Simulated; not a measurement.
# Phonons of Ba

Barium (Ba), cubic, space group Im3̄m (No. 229), a = 5.018 Å. Frequencies computed with PBE from force constants that density-functional perturbation theory gave on 4 × 4 × 4 wavevectors, at the computed lattice constants. The density of states is smoothed a little.

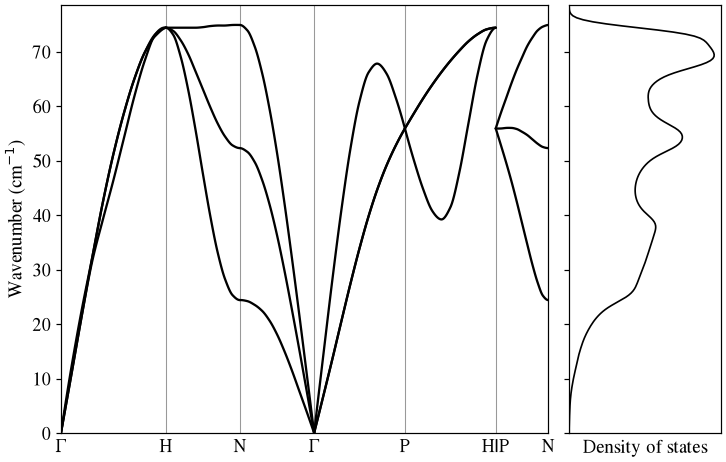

There is one atom in the primitive cell, so all three branches are acoustic. Half of the modes lie below 52.0 cm⁻¹, and the density of states is highest near 69.0 cm⁻¹. The slopes of the acoustic branches next to Γ give speeds of sound towards H of 1.6 km/s for the two transverse waves and 1.8 km/s for the longitudinal one. Along Γ–P, for example, the two lowest branches coincide: they are the transverse acoustic pair, which reaches 55.9 cm⁻¹ at P. At 300 K the thermal energy kT corresponds to 209 cm⁻¹; the harmonic heat capacity then reaches 99 % of the classical 3R per mole of atoms.

Measured cost: 81 s on 4 threads of Arm Neoverse V2, shared host (DFPT phonons, PBE, Ba, 1 atom, k-mesh 12×12×12, cutoff 420 eV, q-mesh 4×4×4).
